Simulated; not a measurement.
**WNH2+ (septet): correlated methods under varied settings**

What do other methods and options give for WNH2+ (septet) at this geometry, and how long do they take?

Computed with an electronic-structure code, Gaussian basis. Level: the settings change from run to run.

23 further runs of the same task are left out: 10 for a known fault of the program, 6 that didn't finish, 7 set aside as unsound or not needed.

## (1) The geometry

The geometry is a PBE0/def2-TZVP stationary point (not a proven minimum). No spin-orbit coupling is included. Elements past krypton take def2 core potentials.

4 atoms, charge 1, spin multiplicity 7.

Atoms are counted from 1 here; the program's logs count them from 0.

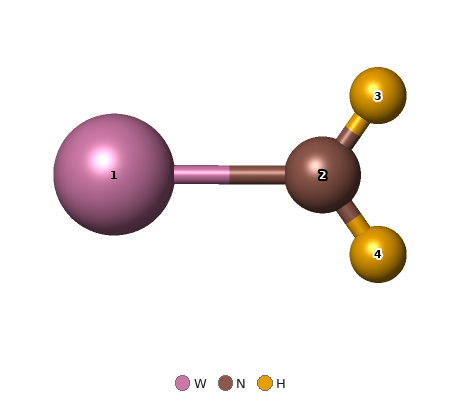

The structure; tungsten pink, nitrogen brown, hydrogen amber; atoms are numbered from 1 in the order of the file.

As a file:

```xyz
4
charge 1, multiplicity 7
W     0.00000    0.00000    0.18175
N     0.00000    0.00000   -2.01166
H     0.00000    0.83905   -2.59716
H     0.00000   -0.83905   -2.59716
```

## (2) MP2 on UHF/def2-SVP

File in.yaml:

```yaml
crystal:
  periodic: [false, false, false]
  atoms:
    - {symbol: W, position_ang: [0.000000, 0.000000, 0.181746]}
    - {symbol: N, position_ang: [0.000000, 0.000000, -2.011657]}
    - {symbol: H, position_ang: [0.000000, 0.839054, -2.597158]}
    - {symbol: H, position_ang: [0.000000, -0.839054, -2.597158]}
basis:
  gaussian: {orbitals: def2-SVP}
total_charge: 1
magnetization: {spin_polarized: true, initial_magnetization: 6}
hamiltonian: {pseudopotentials: {relativity: scalar}}
correlation: {method: mp2, electrons: outside_noble_gas}
```

Started as:

```sh
$ dft run in.yaml --threads 1 --pin off --events-out ev --progress --plain --max-ram 2393MiB
```

The program printed:

```text
Functional definition: HF
  name "HF"
  cite "Fock, Z. Phys. 61, 126 (1930) doi:10.1007/BF01340294"
  parent pbe
  exchange = exact_x
  correlation = 0
567 factors; integrals over basis functions are off by at most 8.6e-4 eV
mean field evaluation 1: about -3309.7838 eV, gradient 2.1e1 eV
mean field evaluation 2: about -3309.7893 eV, gradient 2.1e1 eV
mean field evaluation 4: about -3311.9429 eV, gradient 2.0e0 eV
mean field evaluation 8: about -3312.0250 eV, gradient 2.2e-1 eV
mean field evaluation 16: about -3311.8905 eV, gradient 2.4e0 eV
mean field -3312.02890460 eV, -121.7148172702 hartree, gradient 1.7e-6 eV, S^2 12.011201; 2 other end points of the search recorded, 0 dependent functions left out
5 core orbitals not correlated: weight in the atoms' cores, before any rotation towards them, 0.998 or more for the frozen orbitals, at most 0.001 for the correlated occupied ones
reference -3312.02890460 eV, -121.7148172702 hartree; 9, 3 occupied and 42, 48 virtual orbitals, 567 factors
second order -5.14972555 eV of doubles, -0.00000000 eV of singles
Total energy: -3317.17863015 eV, -121.9040661935 hartree
Relativity: scalar
```

It took 0.57 s on 1 thread of Arm Neoverse V1, shared host.

From the report: ⟨S²⟩ of the determinant 12.011 (pure septet: 12.00).

## (3) CCSD on UHF/def2-SVP

in.yaml: that of step 2 with these lines changed.

```diff
@@ -11,3 +11,3 @@
 magnetization: {spin_polarized: true, initial_magnetization: 6}
-hamiltonian: {pseudopotentials: {relativity: scalar}}
-correlation: {method: mp2, electrons: outside_noble_gas}
+correlation: {method: ccsd, electrons: outside_noble_gas}
+scf: {omitted_lower_state_checks: [cluster_reference]}
```

Same command.

The program printed, shortened:

```text
Functional definition: HF
  name "HF"
  cite "Fock, Z. Phys. 61, 126 (1930) doi:10.1007/BF01340294"
  parent pbe
[...]
567 factors; integrals over basis functions are off by at most 8.6e-4 eV
[...]
mean field -3311.28737740 eV, -121.6875666481 hartree, gradient 1.6e-6 eV, S^2 12.011204; 0 other end points of the search recorded, 0 dependent functions left out
5 core orbitals not correlated: weight in the atoms' cores, before any rotation towards them, 0.998 or more for the frozen orbitals, at most 0.001 for the correlated occupied ones
reference -3311.28737740 eV, -121.6875666481 hartree; 9, 3 occupied and 42, 48 virtual orbitals, 567 factors
second order -5.14871612 eV of doubles, -0.00000000 eV of singles
cycle   1  -5.63830701 eV  change   -4.9e-1 eV  update   5.0e-2
[...]
cycle  11  -5.83683069 eV  change    5.0e-6 eV  update   1.4e-5
Total energy: -3317.12420809 eV, -121.9020662197 hartree
Checks for a lower state left out: cluster_reference
```

Wall time 1.3 s (1 thread of Arm Neoverse V1, shared host).

From the report: ⟨S²⟩ of the determinant 12.011 (pure septet: 12.00); correlation -5.8368 eV; T1 0.013; largest double amplitude 0.04.

## (4) MP2 on ROHF/def2-SVP

File in.yaml:

```yaml
crystal:
  periodic: [false, false, false]
  atoms:
    - {symbol: W, position_ang: [0.000000, 0.000000, 0.181746]}
    - {symbol: N, position_ang: [0.000000, 0.000000, -2.011657]}
    - {symbol: H, position_ang: [0.000000, 0.839054, -2.597158]}
    - {symbol: H, position_ang: [0.000000, -0.839054, -2.597158]}
basis:
  gaussian: {orbitals: def2-SVP, point_charges: [{charge: 0.50, position_ang: [4.207, -0.293, -0.321]}]}
total_charge: 1
magnetization: {spin_polarized: false, initial_magnetization: 6}
correlation: {method: mp2, electrons: outside_noble_gas}
accuracy: high
```

Same command.

The program printed:

```text
Functional definition: HF
  name "HF"
  cite "Fock, Z. Phys. 61, 126 (1930) doi:10.1007/BF01340294"
  parent pbe
  exchange = exact_x
  correlation = 0
1215 factors; integrals over basis functions are off by at most 3.0e-9 eV
mean field evaluation 1: about -3307.5220 eV, gradient 2.6e1 eV
mean field evaluation 2: about -3307.6432 eV, gradient 2.6e1 eV
mean field evaluation 4: about -3309.4975 eV, gradient 2.4e0 eV
mean field evaluation 8: about -3309.5353 eV, gradient 2.1e-1 eV
mean field evaluation 16: about -3309.5370 eV, gradient 1.4e-8 eV
mean field -3309.53704220 eV, -121.6232430160 hartree, gradient 2.2e-8 eV, S^2 12.000000; 2 other end points of the search recorded, 0 dependent functions left out
mean field evaluation 32: about -3309.7542 eV, gradient 4.6e-1 eV
5 core orbitals not correlated: weight in the atoms' cores, before any rotation towards them, 0.998 or more for the frozen orbitals, at most 0.001 for the correlated occupied ones
reference -3309.53704220 eV, -121.6232430160 hartree; 9, 3 occupied and 42, 48 virtual orbitals, 1215 factors
second order -5.20267942 eV of doubles, -0.07242484 eV of singles
Total energy: -3314.81214645 eV, -121.8170995218 hartree
```

It took 1.5 s on 1 thread of Arm Neoverse V1, shared host.

## (5) HF/def2-SVP

File in.yaml:

```yaml
crystal:
  periodic: [false, false, false]
  atoms:
    - {symbol: W, position_ang: [0.000000, 0.000000, 0.181746]}
    - {symbol: N, position_ang: [0.000000, 0.000000, -2.011657]}
    - {symbol: H, position_ang: [0.000000, 0.839054, -2.597158]}
    - {symbol: H, position_ang: [0.000000, -0.839054, -2.597158]}
basis:
  gaussian: {orbitals: def2-SVP}
total_charge: 1
magnetization: {spin_polarized: true, initial_magnetization: 6}
hamiltonian: {xc: hf}
output: {forces: true, orbitals: {seedname: orbitals}}
```

Launched as before.

The program printed, shortened:

```text
Functional definition: HF
  name "HF"
  cite "Fock, Z. Phys. 61, 126 (1930) doi:10.1007/BF01340294"
  parent pbe
[...]
567 factors; integrals over basis functions are off by at most 8.6e-4 eV
[...]
mean field -3311.28737740 eV, -121.6875666481 hartree, gradient 3.1e-5 eV, S^2 12.011204; 0 other end points of the search recorded, 0 dependent functions left out
[...]
reference -3311.28737740 eV, -121.6875666481 hartree; 14, 8 occupied and 42, 48 virtual orbitals, 567 factors
Total energy: -3311.28737740 eV, -121.6875666481 hartree
Atom 0 at     0.000000     0.000000     0.181746 Å, force    -0.000000    -0.000000     0.968795 eV/Å
Atom 1 at     0.000000     0.000000    -2.011657 Å, force     0.000000    -0.000000    -1.155108 eV/Å
Atom 2 at     0.000000     0.839054    -2.597158 Å, force    -0.000000    -0.362927     0.093156 eV/Å
Atom 3 at     0.000000    -0.839054    -2.597158 Å, force    -0.000000     0.362927     0.093156 eV/Å
Dipole moment:     0.000000     0.000000    -0.717234 e Å
```

It took 0.84 s on 1 thread of Arm Neoverse V1, shared host.

From the report: ⟨S²⟩ of the determinant 12.011 (pure septet: 12.00).

## (6) The runs in one table

```
                                       level         correlated  functions  energy (eV)    time
        MP2 on UHF/def2-SVP (relativity set)  outside noble gas         56   -3317.1786  0.57 s
                        CCSD on UHF/def2-SVP  outside noble gas         56   -3317.1242   1.3 s
MP2 on ROHF/def2-SVP (beside a point charge)  outside noble gas         56   -3314.8121   1.5 s
                                 HF/def2-SVP                            56   -3311.2874  0.84 s
```

## (7) Outcome

| quantity | value |
| --- | --- |
| runs | 4 |
| quickest | MP2 on UHF/def2-SVP (relativity set), 0.57 s |
| slowest | MP2 on ROHF/def2-SVP (beside a point charge), 1.5 s |

**Reading.** Total energies in different bases, with other cores or another treatment of relativity can't be set against each other. MP2 on ROHF/def2-SVP (beside a point charge) took 3 times as long as MP2 on UHF/def2-SVP (relativity set); the jobs differ in more than the method.
